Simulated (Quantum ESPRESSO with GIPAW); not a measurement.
# Chemical-shift anisotropy of ¹⁵N in Ge₃N₄

Ge₃N₄, cubic, space group I4̄3d (No. 220). Shieldings were computed by the GIPAW method with PBEsol in Quantum ESPRESSO, after the atoms had been relaxed in the given cell. The plot shows what the N site would give in a powder that doesn't spin, from the shielding tensor alone; couplings to other nuclei are left out, and 0.66 ppm of broadening is added. No reference line is used, so all values count from the isotropic shift.

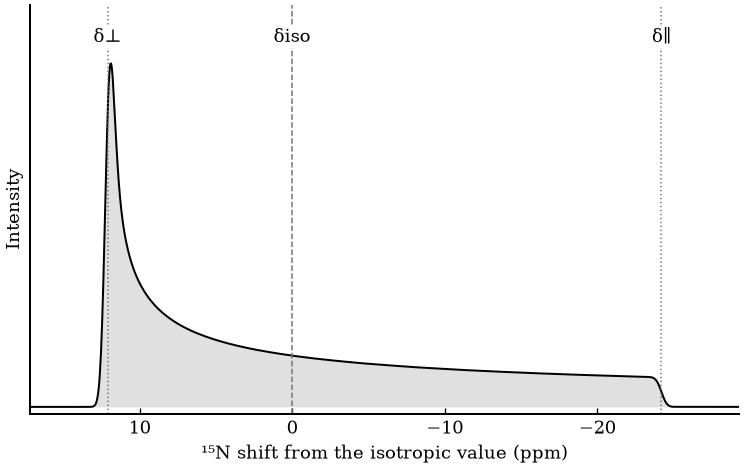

Each N atom has three Ge at 1.86 Å. Two of the three principal shifts coincide, so the pattern has one high edge at δ⊥ = 12.1 ppm, where the field lies across the unique axis, and runs out at δ∥ = −24.2 ppm, where it lies along it. Far more crystallites have the axis across the field than along it, which is why the edge at δ⊥ is the high one. The span is 36.3 ppm and the skew 1.00. Fast spinning at the magic angle would gather all this into one line at zero, the mean of the three.

Measured cost of this study's runs, whether or not they are used above (PBEsol, Ge3N4, 14 atoms, k-mesh 6×6×6, cutoff 55 Ry), all on 4 MPI ranks of Arm Neoverse V2, shared host:

| program | run | wall time |
| --- | --- | --- |
| Quantum ESPRESSO's pw.x | SCF | 85 s |
| Quantum ESPRESSO's gipaw.x | NMR shieldings | 32 min |

Each time is that of one step. Some steps read the files of earlier runs, which need not all be listed here.

[This study's Quantum ESPRESSO runs used a patched development version (8.0dev).]
